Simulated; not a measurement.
# 2 structures of Li3Rh: ranking of polymorphs by energy

The task is a ranking of polymorphs by energy, for 2 structures of Li3Rh.

All numbers are computed with an electronic-structure code, driven from Python. Level of theory: DFT r2SCAN, plane waves, PAW.

## (1) Starting point

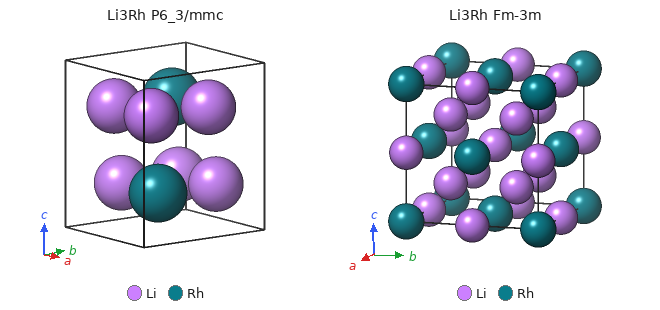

The starting structures, one conventional cell each, each at its own scale.

li3rh_p6_3_mmc.vasp, read by the script:

```text
Li3Rh
1.0
   5.29445141    0.00000000    0.00000000
  -2.64722570    4.58512942    0.00000000
   0.00000000    0.00000000    4.43693367
Li Rh
6 2
Direct
   0.35097213    0.17548607    0.75000000
   0.82451393    0.17548607    0.75000000
   0.82451393    0.64902787    0.75000000
   0.64902787    0.82451393    0.25000000
   0.17548607    0.82451393    0.25000000
   0.17548607    0.35097213    0.25000000
   0.66666667    0.33333333    0.25000000
   0.33333333    0.66666667    0.75000000
```

The script reads li3rh_fm_3m.cif:

```cif
data_Li3Rh
_cell_length_a 4.216351
_cell_length_b 4.216351
_cell_length_c 4.216351
_cell_angle_alpha 60.00000
_cell_angle_beta 60.00000
_cell_angle_gamma 60.00000
_symmetry_space_group_name_H-M 'P 1'
_symmetry_Int_Tables_number 1
loop_
_symmetry_equiv_pos_as_xyz
'x, y, z'
loop_
_atom_site_label
_atom_site_type_symbol
_atom_site_fract_x
_atom_site_fract_y
_atom_site_fract_z
Li1 Li    0.250000    0.250000    0.250000
Li2 Li    0.750000    0.750000    0.750000
Li3 Li    0.500000    0.500000    0.500000
Rh4 Rh    0.000000    0.000000    0.000000
```

## (2) Script

li3rh_polymorphs.py reads:

```python
'''Which structure of Li3Rh is lowest in energy, after relaxing cells and atoms.'''

import warnings

import dft as az
from ase.io import read
import numpy as np
import pandas as pd
import spglib

XC = 'r2SCAN'
CUTOFF = 620
KSPACING = 0.3
FILLING = 'fermi_dirac'
SIGMA = 0.1


def solve(name, crystal):
    calc = (
        crystal.calculation()
        .functional(XC)
        .basis(CUTOFF)
        .kpoints(spacing=KSPACING)  # sampling of the Brillouin zone
        .occupations(FILLING, width=SIGMA)
        .stress()
        .band_table()  # levels at the mesh points
    )
    calc = calc.relax(force_tolerance=0.01, cell=True)
    return calc.run(threads=1, pin='off')


def pressure_gpa(outcome):
    return float(np.trace(outcome.report['stress_gpa']) / 3)


def volume_per_atom(outcome):
    return abs(np.linalg.det(outcome.lattice.cell_ang)) / len(outcome.lattice.sites)


def space_group(outcome):
    sites = outcome.report['lattice']['sites']
    kinds = sorted({site['symbol'] for site in sites})
    cell = (outcome.lattice.cell_ang, [site['position_frac'] for site in sites], [kinds.index(site['symbol']) for site in sites])
    return spglib.get_spacegroup(cell, symprec=0.01)


def main() -> None:
    warnings.simplefilter('ignore', az.DeckWarning)

    phases = {}
    atoms = read('li3rh_p6_3_mmc.vasp', format='vasp')
    p6_3_mmc = az.Crystal.from_ase(atoms)
    phases['P6_3/mmc'] = p6_3_mmc
    atoms = read('li3rh_fm_3m.cif')
    fm_3m = az.Crystal.from_ase(atoms)
    phases['Fm-3m'] = fm_3m

    done = {}
    for name, crystal in phases.items():
        try:
            done[name] = solve(name, crystal)
        except az.NonConvergedError as error:
            print(name, 'did not converge:', str(error)[:120])

    energy = {name: o.report['energy_sigma0_ev'] / len(o.lattice.sites) for name, o in done.items()}
    lowest = min(energy.values())
    rows = [(name, len(o.lattice.sites), 1000 * (energy[name] - lowest), pressure_gpa(o), volume_per_atom(o), space_group(o)) for name, o in done.items()]
    rows.sort(key=lambda row: row[2])
    print(pd.DataFrame(rows, columns=['phase', 'atoms', 'dE (meV/atom)', 'P (GPa)', 'V (A^3/atom)', 'space group']).round(4).to_string(index=False))
    print('order:', ' < '.join(row[0] for row in rows))


if __name__ == '__main__':
    main()
```

## (3) The run

The run is started by

```bash
> python li3rh_polymorphs.py
```

What it wrote:

```text
   phase  atoms  dE (meV/atom)  P (GPa)  V (A^3/atom)    space group
P6_3/mmc      8         0.0000   0.0047       13.4957 P6_3/mmc (194)
   Fm-3m      4         5.3045   0.0468       13.3392    Fm-3m (225)
order: P6_3/mmc < Fm-3m
```

It took 50 s on 1 thread of Arm Neoverse V1, shared host; peak memory 0.93 GiB.

## (4) What each run gave

From the records of these 2 runs:

| run | system | space group at the end | energy from run 1 (meV/atom) | final volume (Å³/atom) | pressure (GPa) | SCF cycles in all | CPU time (s) |
| --- | --- | --- | --- | --- | --- | --- | --- |
| 1 | Li3Rh (8 atoms) | P6_3/mmc | 0.00 | 13.50 | 0.00 | 20 | 34 |
| 2 | Li3Rh (4 atoms) | Fm-3m | 5.30 | 13.34 | 0.05 | 21 | 15 |

Energies are extrapolated to zero smearing width, as in the script. 

## (5) How the relaxation of run 1 went

The steps of the relaxation:

```
step  energy from step 1 (eV/cell)  largest force component (eV/Å)  pressure (GPa)  volume (Å³)
   1                        0.0000                          0.0050            0.12       107.71
   2                       -0.0001                          0.0005            0.00       107.97
   3                       -0.0001                          0.0005            0.00       107.97
```

Step 1 is the start.

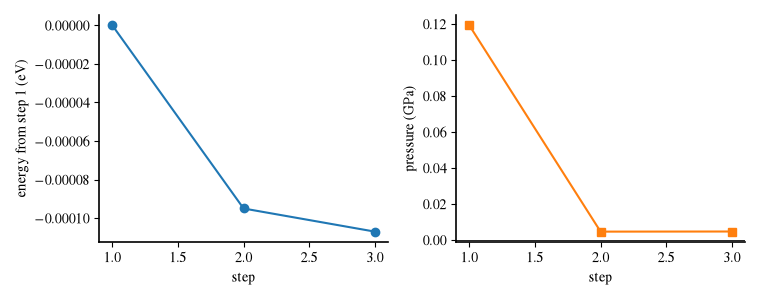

Energy and pressure along the relaxation.

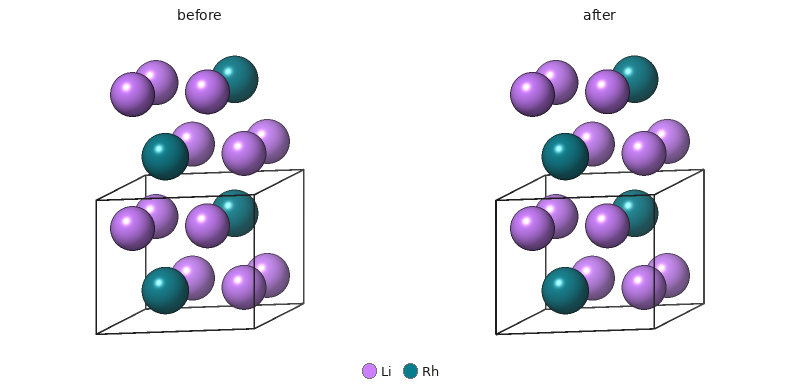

Before and after, at one scale. The change is too small to see at this scale.

|  | before | after | change |
| --- | --- | --- | --- |
| a (Å) | 5.294 | 5.298 | +0.1 % |
| b (Å) | 5.294 | 5.298 | +0.1 % |
| c (Å) | 4.437 | 4.442 | +0.1 % |
| volume (Å³/atom) | 13.46 | 13.50 | +0.2 % |
| shortest distance (Å) | 2.507 | 2.509 | +0.1 % |
| space group (0.01 Å) | P6_3/mmc | P6_3/mmc | same |

Forces and stress were held to the start's 24 operations: a distortion of lower symmetry was not tested.

## (6) The relaxation of run 2, step by step

Relaxation path:

```
step  energy from step 1 (eV/cell)  largest force component (eV/Å)  pressure (GPa)  volume (Å³)
   1                        0.0000                          0.0000            0.35        53.00
   2                       -0.0004                          0.0000            0.05        53.36
   3                       -0.0004                          0.0000            0.05        53.36
```

Step 1 is the start.

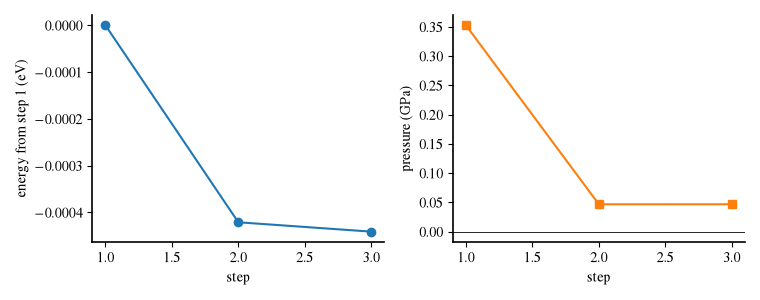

Energy and pressure along the relaxation.

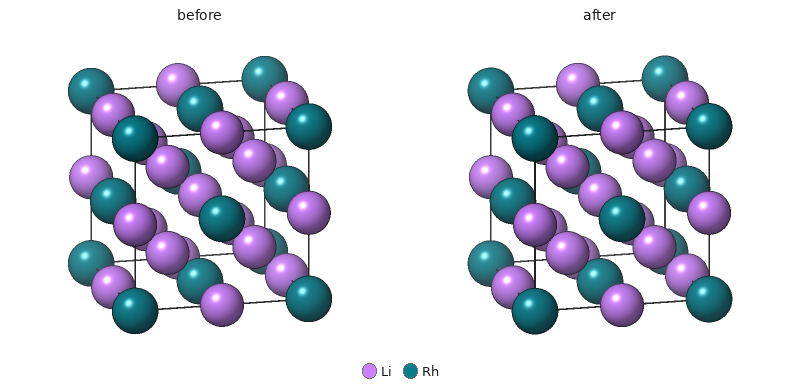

The structure before (left) and after (right) the relaxation, drawn at the same scale. The change is too small to see at this scale.

Lengths and angles in the start's conventional setting:

|  | before | after | change |
| --- | --- | --- | --- |
| a (Å) | 5.963 | 5.976 | +0.2 % |
| b (Å) | 5.963 | 5.976 | +0.2 % |
| c (Å) | 5.963 | 5.976 | +0.2 % |
| volume (Å³/atom) | 13.25 | 13.34 | +0.7 % |
| shortest distance (Å) | 2.582 | 2.588 | +0.2 % |
| space group (0.01 Å) | Fm-3m | Fm-3m | same |

The run keeps the 48 symmetry operations of the start, so it could not have lowered the symmetry.

## (7) Summary of results

```
                             quantity                                                                       value
                        runs compared                                                                           2
                               lowest                                                     run 1 (Li3Rh (8 atoms))
                     next above it by                                                                5.3 meV/atom
     moves of the relaxation of run 1                                                                           1
               energy gained in run 1                                                                0.0 meV/atom
last largest force component of run 1                                                                 0.0005 eV/Å
   relaxed conventional cell of run 1  a = 5.298 Å, b = 5.298 Å, c = 4.442 Å, α = 90.00°, β = 90.00°, γ = 120.00°
      space group at the end of run 1                                                                    P6_3/mmc
     moves of the relaxation of run 2                                                                           1
               energy gained in run 2                                                                0.1 meV/atom
last largest force component of run 2                                                                 0.0000 eV/Å
   relaxed conventional cell of run 2   a = 5.976 Å, b = 5.976 Å, c = 5.976 Å, α = 90.00°, β = 90.00°, γ = 90.00°
      space group at the end of run 2                                                                       Fm-3m
```

In words: By space group at the end of each run: P6_3/mmc (+0 meV an atom, 13.5 Å³) and Fm-3m (+5 meV an atom, 13.3 Å³). In run 1, over 1 move the cell grew by 0.2 % in volume, and the space group stayed P6_3/mmc. In run 2, over 1 move the cell grew by 0.7 % in volume, and the space group stayed Fm-3m. Caveats:
- For the metals among these phases the mesh is modest: their energies are good to some meV an atom at best.
- The smearing is wide enough that free energy and stress hold a thermal part of the electrons.
- The cells come from databases of deposited and of computed structures, and not all need be stable phases.
- The ranking holds among these structures alone, at zero temperature; the ground state may be another structure. Differences under a few tens of meV an atom lie within the error of mesh and functional.
